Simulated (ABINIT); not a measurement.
# Bands of MgTe along high-symmetry lines

MgTe (space group F4̄3m, No. 216); a = 6.464 Å. The plot shows bands taken from an LDA calculation by ABINIT (a plane-wave cutoff of 1034 eV). Dots are the computed points. Zero is the top of the valence band.

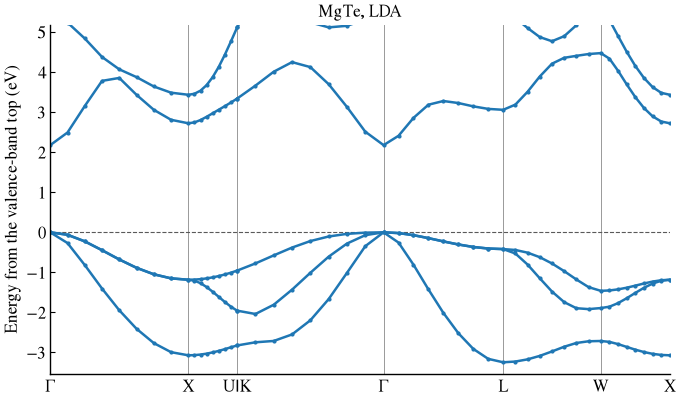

Both band edges lie at Γ on this path. The smallest gap on the path, 2.18 eV, is a vertical one to within 0.01 eV. The top valence bands (3 of them) reach down to −3.2 eV. LDA as a rule gives too small a gap, so the measured one is probably larger. Spin–orbit coupling is left out; with Te in the crystal it would split and shift some of these bands, gaps included. MgTe normally takes another structure (P6₃mc).

| point | highest filled (eV) | lowest empty (eV) | difference (eV) |
| --- | --- | --- | --- |
| Γ | 0.00 | 2.18 | 2.18 |
| X | −1.18 | 2.72 | 3.91 |
| U | −0.96 | 3.34 | 4.30 |
| K | −0.96 | 3.34 | 4.30 |
| L | −0.42 | 3.06 | 3.48 |
| W | −1.46 | 4.48 | 5.94 |

Wall times in the study that this comes from, which may hold more runs than are used here (ABINIT, LDA, MgTe, 2 atoms, cutoff 38 Ha), all on 4 MPI ranks of Intel Xeon Platinum 8559C (Emerald Rapids), shared host:

| run | k-mesh | wall time |
| --- | --- | --- |
| SCF | 6×6×6 | 11 s |
| bands | – | 15 s |

Each time is that of one step. Some steps read the files of earlier runs, which need not all be listed here.
